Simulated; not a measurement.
## Run report: HgIBr, band-structure calculation

- system: HgIBr (6 atoms in the cell)
- method: DFT, PBE with spin-orbit coupling, plane waves, PAW

The structure derives from a Materials Project entry. The geometry comes from this level: r2scan-rvv10. Figures and captions count atoms from 1; the log counts them from 0 in places.

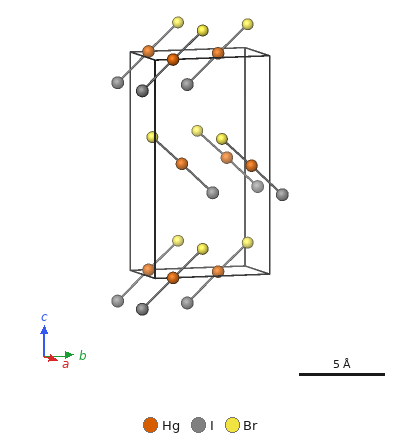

Fig. 1: The input geometry (ball-and-stick view of the cell 2 times as large as that of the calculation, set on its symmetry axes, seen slightly off an axis). An atom can appear more than once, as a periodic image. Near neighbours in the periodic cell (some may lie outside the picture): Hg has 1 Br at 2.50 Å and 1 I at 2.65 Å; I has 1 Hg at 2.65 Å; Br has 1 Hg at 2.50 Å.

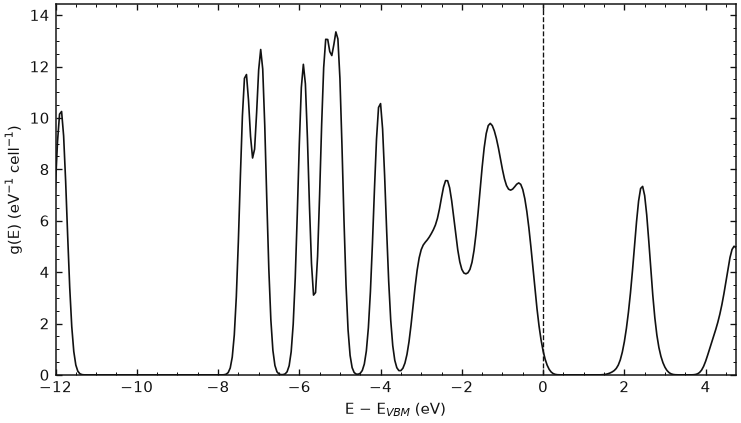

Fig. 2: Density of states (the curve is built from the levels of the k mesh with Gaussians 0.3 eV wide, which also blur the band edges), with energies from the valence-band top. There is a gap of 1.75 eV on the k-point mesh. Small ripples come from the finite k-point mesh.

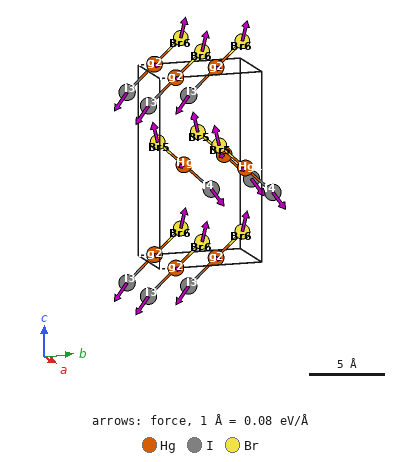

Fig. 3: Forces on the atoms as pink arrows (ball-and-stick view of the cell 2 times as large as that of the calculation, set on its symmetry axes, seen slightly off an axis; atoms are numbered from 1 in the order of the input). The largest act on I3, I4 (0.13 eV/Å); Br5, Br6 (0.12 eV/Å). The geometry is not a stationary point of this energy.

The input that produced these results follows, with the program's output.

### The input
```yaml
crystal:
  lattice:
    - [2.2764723743, -3.6010626188, 0.0]
    - [2.2764723743, 3.6010626188, 0.0]
    - [0.0, 0.0, 13.0766249079]
  atoms:
    - { symbol: Hg, position: [0.8421268036, 0.1578731964, 0.5005945275] }
    - { symbol: Hg, position: [0.1578731964, 0.8421268036, 0.0005945275] }
    - { symbol: I, position: [0.8890496773, 0.1109503227, 0.1386232068] }
    - { symbol: I, position: [0.1109503227, 0.8890496773, 0.6386232068] }
    - { symbol: Br, position: [0.5840570717, 0.4159429283, 0.3727812658] }
    - { symbol: Br, position: [0.4159429283, 0.5840570717, 0.8727812658] }
kpoints:
  mp_grid: { grid: [6, 6, 2] }
  band_path:
    path:
      - [0.0, 0.0, 0.0]
      - [0.5, -0.5, 0.0]
      - [0.6500912718, -0.3499087282, 0.0]
      - [0.3499087282, 0.3499087282, 0.0]
      - [0.0, 0.0, -0.5]
      - [0.3499087282, 0.3499087282, -0.5]
      - [0.6500912718, -0.3499087282, -0.5]
      - [0.5, -0.5, -0.5]
      - [0.5, 0.0, 0.0]
      - [0.0, 0.0, 0.369792]
    npoints: 1
hamiltonian:
  xc: pbe
scf:
  occupations: { method: fixed }
  n_extra_bands: 10
magnetization:
  noncollinear: true
  spin_orbit: true
output:
  forces: true
  stress: true
  eigenvalues: true
```

Launched with:
```bash
dft run input.yaml --threads 4 --pin off --max-ram 5529MiB --backend cpu --events-out ev --progress --plain --runs-dir out
```

### Log
```
scf.n_extra_bands = 10 over 88 filled bands (N_el = 88.0): the run solves 98 bands
Engine: dft, aarch64-unknown-linux-gnu
Pseudopotentials: kind: paw_fr
Pseudopotential: Hg, paw_fr, valence charge 20, recommended cutoff 420 eV (normal), Hg.paw#standard-fr
Pseudopotential: I, paw_fr, valence charge 17, recommended cutoff 420 eV (normal), I.paw#standard-fr
Pseudopotential: Br, paw_fr, valence charge 7, recommended cutoff 420 eV (normal), Br.paw#standard-fr
Functional definition: PBE
  parameter kappa = 0.804
  parameter beta = 0.06672455060314922
  exchange = pbe_x(kappa = kappa, mu = beta*pi^2/3)
  correlation = pbe_c(beta = beta)
non-collinear run that drives no moment, with spin-orbit: no starting moment large enough to seed its density (crystal.atoms[].spin), no starting occupations that ask for one, no magnetisation constraint and no magnetic field, so the semilocal B_xc is pinned to zero
Crystal: 6 atoms, lattice volume = 214.397 Å³
Basis set: ecut = 420 eV, 4173 PW (Γ), exchange–correlation on 60×60×180 points (8 copies of the dense FFT grid, shifted against one another)
Bands: 98, of which v1, the nominal top of the filled ones, is band 88 counted from 1 (87 counted from 0)
Symmetry: 4 space group operations + 4 with time reversal
Magnetic group: BNS 36.173 (UNI 271), of the structure as read, at distance tolerance 6.0e-5 Å
k-points: 26 of 72
Projection manifold: j_resolved (fully-relativistic pseudo-atomic orbitals)
Non-local potential: Hg, projectors of the file, l = 0: 3, l = 1: 4, l = 2: 4, l = 3: 2
Non-local potential: I, projectors of the file, l = 0: 2, l = 1: 4, l = 2: 4, l = 3: 4
Non-local potential: Br, projectors of the file, l = 0: 2, l = 1: 4, l = 2: 4
PAW form: soft (Blöchl's): semilocal exchange-correlation on the pseudo side does not see the compensation charge
PAW one-centre angular grid: Hg, 590 points (default); XC on 64 Gauss nodes
PAW one-centre angular grid: I, 590 points (default); XC on 96 Gauss nodes
PAW one-centre angular grid: Br, 110 points (default); XC on 64 Gauss nodes
Initial density: superposition of atomic densities (chi_scale 0.1, normalization cell, long waves kept (reshape's long-wave potential 0.15 eV rms))
Initial wavefunctions: pseudopotential atomic-orbital guess
Functional: x = pbe(κ = 0.804, μ = 0.2195149727645171), c = pbe(β = 0.06672455060314922)
SCF iter   1: F=—  HF=-48311.243954 eV  |F-HF|=—  |Δ(HF+E_count)|=         —  Δρ=3.96e-2  dr2=6.83e0  dr2_m=0.00e0 (ungated)  ethr=3.10e-3  |M|=0.00e0 ∫|m|=0.00e0 μB  |m|>n=0.0e0 m-floor=0.0e0 τ_xc=0.0e0  β_m=0.30  ⟨swp⟩=5.0  Hψ=10350  notcnv=0  defer=156
preconditioner: auto → Resta (q_TF=auto, 2.352 Å⁻¹)  ε∞=4.5  [insulator: Δε(μ)=1.321 eV  Ē_g=9.813 eV  n_scr=50 (ndim 8)  ℏωp=18.3 eV  f_vac=0.115  ε∞_Penn≈4.5]
spin=Noncollinear: Resta preconditioning applied to the charge; magnetization (m_x, m_y, m_z) channels mix plain (no charge-response kernel on spin).
SCF iter   2: F=—  HF=-48309.850611 eV  |F-HF|=—  |Δ(HF+E_count)|=    1.39e0  Δρ=2.22e-2  dr2=2.17e0  dr2_m=0.00e0 (ungated)  ethr=3.10e-3  |M|=0.00e0 ∫|m|=0.00e0 μB  |m|>n=0.0e0 m-floor=0.0e0 τ_xc=0.0e0  β_m=0.48  ⟨swp⟩=3.0  Hψ=4337  notcnv=0  defer=156
SCF iter   3: F=—  HF=-48309.317579 eV  |F-HF|=—  |Δ(HF+E_count)|=   5.33e-1  Δρ=6.77e-3  dr2=6.25e-2  dr2_m=0.00e0 (ungated)  ethr=2.47e-3  |M|=0.00e0 ∫|m|=0.00e0 μB  |m|>n=0.0e0 m-floor=0.0e0 τ_xc=0.0e0  β_m=0.74  ⟨swp⟩=3.0  Hψ=4420  notcnv=0  defer=156
SCF iter   4: F=—  HF=-48309.321705 eV  |F-HF|=—  |Δ(HF+E_count)|=   4.13e-3  Δρ=2.17e-3  dr2=1.13e-2  dr2_m=0.00e0 (ungated)  ethr=7.11e-5  |M|=0.00e0 ∫|m|=0.00e0 μB  |m|>n=0.0e0 m-floor=0.0e0 τ_xc=0.0e0  β_m=0.83  ⟨swp⟩=2.1  Hψ=5361  notcnv=0  defer=156
SCF iter   5: F=—  HF=-48309.319231 eV  |F-HF|=—  |Δ(HF+E_count)|=   2.47e-3  Δρ=3.85e-4  dr2=5.81e-4  dr2_m=0.00e0 (ungated)  ethr=1.28e-5  |M|=0.00e0 ∫|m|=0.00e0 μB  |m|>n=0.0e0 m-floor=0.0e0 τ_xc=0.0e0  β_m=0.91  ⟨swp⟩=3.1  Hψ=5108  notcnv=0  defer=156
SCF iter   6: F=—  HF=-48309.319550 eV  |F-HF|=—  |Δ(HF+E_count)|=   3.19e-4  Δρ=1.50e-4  dr2=7.40e-5  dr2_m=0.00e0 (ungated)  ethr=6.60e-7  |M|=0.00e0 ∫|m|=0.00e0 μB  |m|>n=0.0e0 m-floor=0.0e0 τ_xc=0.0e0  β_m=0.96  ⟨swp⟩=2.2  Hψ=4090  notcnv=0  defer=156
SCF iter   7: F=—  HF=-48309.319780 eV  |F-HF|=—  |Δ(HF+E_count)|=   2.30e-4  Δρ=5.57e-5  dr2=7.51e-6  dr2_m=0.00e0 (ungated)  ethr=8.41e-8  |M|=0.00e0 ∫|m|=0.00e0 μB  |m|>n=0.0e0 m-floor=0.0e0 τ_xc=0.0e0  β_m=0.91  ⟨swp⟩=2.3  Hψ=4056  notcnv=0  defer=156
SCF iter   8: F=—  HF=-48309.319787 eV  |F-HF|=—  |Δ(HF+E_count)|=   6.93e-6  Δρ=1.49e-5  dr2=6.90e-7  dr2_m=0.00e0 (ungated)  ethr=8.53e-9  |M|=0.00e0 ∫|m|=0.00e0 μB  |m|>n=0.0e0 m-floor=0.0e0 τ_xc=0.0e0  β_m=0.96  ⟨swp⟩=2.0  Hψ=4268  notcnv=0  defer=156
SCF iter   9: F=-48309.319789 eV  HF=-48309.319789 eV  |F-HF|=1.47e-7  |Δ(HF+E_count)|=   1.95e-6  Δρ=4.39e-6  dr2=6.10e-8  dr2_m=0.00e0 (ungated)  ethr=1.14e-10  |M|=0.00e0 ∫|m|=0.00e0 μB  |m|>n=0.0e0 m-floor=0.0e0 τ_xc=0.0e0  ⟨swp⟩=17.3  Hψ=16833  notcnv=0
SCF 1 converged in 9 iterations: F = -48309.319789 eV  dr2 = 6.10e-8
  greatest PAW one-centre occupation: 1.000 electrons in one spin orbital (limit 2), on the Hg atom at site 1 (counted from 0), in its partial waves of l = 0
NSCF: frozen V_eff on 10 k-points
SCF converged after 9 iterations
Magnetization: |M| = 0.0000 μB,  M = (+0.0000, +0.0000, +0.0000) μB
Absolute magnetization: 0.0000 μB (∫|m|)
  site 0: m = (+0.0000, +0.0000, +0.0000) μB, |m| = 0.0000 μB  (R = 1.03 Å)
  site 1: m = (+0.0000, +0.0000, +0.0000) μB, |m| = 0.0000 μB  (R = 1.03 Å)
  site 2: m = (+0.0000, +0.0000, +0.0000) μB, |m| = 0.0000 μB  (R = 1.09 Å)
  site 3: m = (+0.0000, +0.0000, +0.0000) μB, |m| = 0.0000 μB  (R = 1.09 Å)
  site 4: m = (+0.0000, +0.0000, +0.0000) μB, |m| = 0.0000 μB  (R = 1.03 Å)
  site 5: m = (+0.0000, +0.0000, +0.0000) μB, |m| = 0.0000 μB  (R = 1.03 Å)
Free energy (F): -48309.319789 eV
Harris-Foulkes:  -48309.319789 eV  (|F-HF|=1.47e-7)
Internal energy: -48309.319789 eV  (E = F + TS)
E sigma→0 (E₀):  -48309.319789 eV
Fermi energy:    5.155159 eV
--- Per-component energies (eV) ---
  E_band       = -1922.960495
  E_kinetic    = 1850.504753
  E_local      = -12837.939546  (includes V_loc(G=0)·N_el)
  E_nonlocal   = 75.987855
  E_hartree    = 5849.270676
  E_xc         = -1223.996673
  E_vxc        = -986.156388  (∫ρ·V_xc dr)
  E_paw        = -34081.643243  (= ΣΔE_a)
  E_vpaw       = -1723.906424  (= ΣTr[D̂ρ^β])
  E_aug_tail   = 0.001768  (compensation charges beyond the density's cutoff)
  E_ewald      = -7941.505378
  E_smearing   = -0.000000  (= −TS)
  E_closure    = -0.000000  (closes the sum)
  Σ components = -48309.319789   (vs F -48309.319789, Δ=0.00e0)
--- Forces (eV/Å), atoms counted from 1 ---
  atom   1  Hg    -0.00000000     0.03299662     0.01482934
  atom   2  Hg     0.00000000    -0.03299662     0.01482934
  atom   3  I     -0.00000000     0.07462559     0.10150818
  atom   4  I     -0.00000000    -0.07462559     0.10150818
  atom   5  Br     0.00000000     0.02846858    -0.11634583
  atom   6  Br     0.00000000    -0.02846858    -0.11634583
  max |Σ_I F_I| component: 1.66e-5 eV/Å
--- Stress (GPa, compression-positive) ---
        1.614776       0.000000      -0.000000
        0.000000       1.919072       0.000000
       -0.000000       0.000000       1.673983
  P = ⅓ Tr σ = 1.7359 GPa (17.359 kbar)
--- Band table (eV; the first three rows and the last of 26) ---
  k-point 0: bands = ["-108.6468", "-108.6468", "-108.6468", "-108.6468", "-70.7358", "-70.7358", "-70.7358", "-70.7358", "-52.5463", "-52.5463", "-52.5463", "-52.5463", "-52.4179", "-52.4179", "-52.4179", "-52.4179", "-40.0765", "-40.0765", "-40.0765", "-40.0765", "-39.9126", "-39.9126", "-39.9126", "-39.9126", "-38.3775", "-38.3775", "-38.3775", "-38.3775", "-38.3003", "-38.3003", "-38.3003", "-38.3003", "-38.1610", "-38.1610", "-38.1610", "-38.1610", "-9.1211", "-9.1211", "-9.0915", "-9.0915", "-6.9593", "-6.9593", "-6.8783", "-6.8783", "-2.2831", "-2.2831", "-2.2374", "-2.2374", "-1.8247", "-1.8247", "-1.8216", "-1.8216", "-0.8551", "-0.8551", "-0.7445", "-0.7445", "-0.2729", "-0.2729", "-0.2564", "-0.2564", "0.0828", "0.0828", "0.0915", "0.0915", "1.0969", "1.0969", "1.4574", "1.4574", "2.5553", "2.5553", "3.1619", "3.1619", "3.7297", "3.7297", "3.9982", "3.9982", "4.0943", "4.0943", "4.2800", "4.2800", "4.4975", "4.4975", "4.6538", "4.6538", "5.1288", "5.1288", "5.1466", "5.1466", "6.9087", "6.9087", "8.0892", "8.0892", "9.1862", "9.1862", "9.3026", "9.3026", "10.7021", "10.7021"]
  k-point 1: bands = ["-108.6468", "-108.6468", "-108.6468", "-108.6468", "-70.7358", "-70.7358", "-70.7358", "-70.7358", "-52.5463", "-52.5463", "-52.5463", "-52.5463", "-52.4179", "-52.4179", "-52.4179", "-52.4179", "-40.0765", "-40.0765", "-40.0765", "-40.0765", "-39.9126", "-39.9126", "-39.9126", "-39.9126", "-38.3775", "-38.3775", "-38.3775", "-38.3775", "-38.3003", "-38.3003", "-38.3003", "-38.3003", "-38.1610", "-38.1610", "-38.1610", "-38.1610", "-9.1065", "-9.1065", "-9.1065", "-9.1065", "-6.9189", "-6.9189", "-6.9189", "-6.9189", "-2.2593", "-2.2593", "-2.2593", "-2.2593", "-1.8232", "-1.8232", "-1.8232", "-1.8232", "-0.7993", "-0.7993", "-0.7993", "-0.7993", "-0.2654", "-0.2654", "-0.2654", "-0.2654", "0.0869", "0.0869", "0.0869", "0.0869", "1.2313", "1.2313", "1.2313", "1.2313", "2.9424", "2.9424", "2.9424", "2.9424", "3.8640", "3.8640", "3.8640", "3.8640", "4.1222", "4.1222", "4.1222", "4.1222", "4.5422", "4.5422", "4.5422", "4.5422", "5.1552", "5.1552", "5.1552", "5.1552", "7.5018", "7.5018", "7.5018", "7.5018", "9.2686", "9.2686", "9.2686", "9.2686", "10.7120", "10.7120"]
  k-point 2: bands = ["-108.6468", "-108.6468", "-108.6468", "-108.6468", "-70.7358", "-70.7358", "-70.7358", "-70.7358", "-52.5464", "-52.5464", "-52.5464", "-52.5464", "-52.4179", "-52.4179", "-52.4179", "-52.4179", "-40.0765", "-40.0765", "-40.0765", "-40.0765", "-39.9126", "-39.9126", "-39.9126", "-39.9126", "-38.3775", "-38.3775", "-38.3775", "-38.3775", "-38.3003", "-38.3003", "-38.3003", "-38.3003", "-38.1609", "-38.1609", "-38.1609", "-38.1609", "-9.0877", "-9.0847", "-9.0637", "-9.0607", "-6.8993", "-6.8944", "-6.8346", "-6.8296", "-2.2622", "-2.2602", "-2.2174", "-2.2136", "-1.8133", "-1.8115", "-1.8094", "-1.8071", "-0.8297", "-0.8215", "-0.7344", "-0.7237", "-0.2613", "-0.2600", "-0.2433", "-0.2419", "0.0866", "0.0876", "0.0988", "0.1028", "1.1136", "1.1411", "1.2895", "1.3420", "2.5098", "2.5530", "2.9662", "3.0624", "3.4913", "3.5506", "3.6714", "3.7029", "3.8879", "3.9519", "3.9893", "4.0241", "4.1961", "4.3252", "4.3732", "4.5687", "4.7771", "4.8373", "4.9803", "5.0139", "7.2746", "7.3697", "7.9694", "8.0160", "9.5569", "9.6648", "9.7673", "9.8112", "10.4757", "10.5964"]
  k-point 25: bands = ["-108.6468", "-108.6468", "-108.6468", "-108.6468", "-70.7358", "-70.7358", "-70.7358", "-70.7358", "-52.5466", "-52.5466", "-52.5466", "-52.5466", "-52.4181", "-52.4181", "-52.4181", "-52.4181", "-40.0764", "-40.0764", "-40.0764", "-40.0764", "-39.9125", "-39.9125", "-39.9125", "-39.9125", "-38.3775", "-38.3775", "-38.3775", "-38.3775", "-38.3000", "-38.3000", "-38.3000", "-38.3000", "-38.1609", "-38.1609", "-38.1609", "-38.1609", "-8.9292", "-8.9292", "-8.9292", "-8.9292", "-6.6040", "-6.6040", "-6.6040", "-6.6040", "-2.0715", "-2.0715", "-2.0715", "-2.0715", "-1.7888", "-1.7888", "-1.7888", "-1.7888", "-0.7273", "-0.7273", "-0.7273", "-0.7273", "-0.1492", "-0.1492", "-0.1492", "-0.1492", "0.0852", "0.0852", "0.0852", "0.0852", "1.0404", "1.0404", "1.0404", "1.0404", "1.8436", "1.8436", "1.8436", "1.8436", "2.8396", "2.8396", "2.8396", "2.8396", "3.2944", "3.2944", "3.2944", "3.2944", "4.1114", "4.1114", "4.1114", "4.1114", "4.6223", "4.6223", "4.6223", "4.6223", "7.2650", "7.2650", "7.2650", "7.2650", "9.8421", "9.8421", "9.8421", "9.8421", "11.3324", "11.3324"]
```

### Key numbers

| quantity | value |
| --- | --- |
| outcome | converged |
| space group (tolerance 0.01 Å) | Cmc2₁ (36) |
| electrons treated | 88 |
| free energy | −48309.3198 eV |
| Fermi energy | 5.155 eV |
| gap on the k-point mesh | 1.75 eV |
| net moment of the cell | 0.00 μB |
| integrated absolute moment | 0.00 μB |
| pressure | 1.74 GPa |
| largest force (length of the vector) | 0.126 eV/Å |
| hardware | 4 threads of Arm Neoverse V2, 24 GiB of memory available, shared host |
| wall time | 83 s (CPU time 5.5 min) |
| peak memory | 2.1 GiB |
